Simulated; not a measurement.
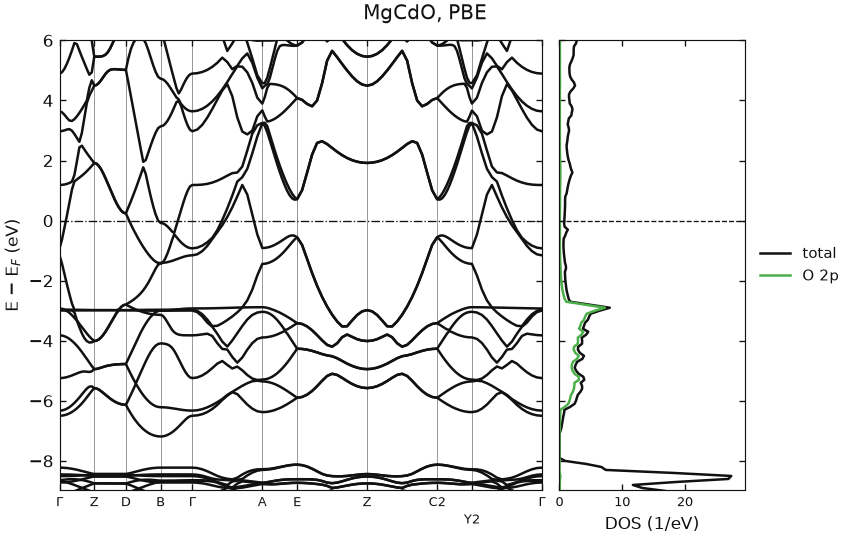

Band structure and density of states. Energies are counted from the Fermi level. The path runs straight from each named point to the next. The partial curves are projected on Löwdin-orthogonalised atomic shells; they sum to less than the total at higher energies, where shells without a projector contribute.

Input of the run:

```
crystal:
  lattice:
    - [2.8683821565, 0.0, -0.0127338783]
    - [0.0, 5.6277270744, 0.0]
    - [-1.4115743383, 0.0, 6.1996443289]
  atoms:
    - { symbol: Mg, position: [0.5, 0.0, 0.0] }
    - { symbol: Mg, position: [0.5, 0.5, 0.0] }
    - { symbol: Cd, position: [0.7660830073, 0.75, 0.5326734399] }
    - { symbol: Cd, position: [0.2339169927, 0.25, 0.4673265601] }
    - { symbol: O, position: [0.9841164869, 0.75, 0.9682766153] }
    - { symbol: O, position: [0.0158835131, 0.25, 0.0317233847] }
basis:
  ecutwfc: 420
kpoints:
  mp_grid: { grid: [14, 8, 6] }
  band_path:
    path:
      - [0.0, 0.0, 0.0]
      - [0.0, -0.5, 0.0]
      - [0.0, -0.5, 0.5]
      - [0.0, 0.0, 0.5]
      - [0.0, 0.0, 0.0]
      - [0.5, 0.0, 0.0]
      - [0.5, -0.5, 0.0]
      - [0.0, -0.5, 0.0]
      - [0.5, -0.5, -0.5]
      - [0.5, 0.0, -0.5]
      - [0.0, 0.0, 0.0]
    npoints: 14
hamiltonian:
  xc: pbe
scf:
  occupations: { method: gaussian, width: 0.1 }
  n_extra_bands: 15
output:
  forces: true
  stress: true
  eigenvalues: true
  populations: true
  dos: { projected: true, de: 0.02, nscf_kmesh: { grid: [17, 10, 8] } }
  bader: true
  write_density: true
  write_potential: true
  elf: true
  volumetric_format: npy
```

Command:
```bash
dft run input.yaml --threads 1 --pin off --max-ram 2560MiB --backend cpu --events-out ev --progress --plain --runs-dir out
```

Does this material conduct, going by its bands?

A metal: 3 bands cross the Fermi level along this path.

On which lines of the path do bands cross the Fermi level?

Bands cross the Fermi level on Γ–Z, D–B, B–Γ, Γ–A and Y2–Γ, and not on Z–D, A–E, E–Z, Z–C2 and C2–Y2.

Which levels at D lie nearest to the Fermi level?

At D the nearest levels lie 2.79 eV below and 0.24 eV above the Fermi level.

What is the density of states at the Fermi level?

The density of states at the Fermi level is about 0.8 per eV and cell (mean within 0.25 eV), or 0.13 per atom.

Where is the tallest peak in the window, and which states make it?

The tallest peak in the window is at −8.5 eV; by projected weight it is Cd 4d almost alone.

The structure is an invented one, so it need not be a known or stable phase.

Run time: the PBE single point behind this (6 atoms in its input) took 2.1 min on one thread of Intel Xeon 6975P-C (Granite Rapids), with a peak memory of 1.5 GiB. The host was shared, and the program was a development build.
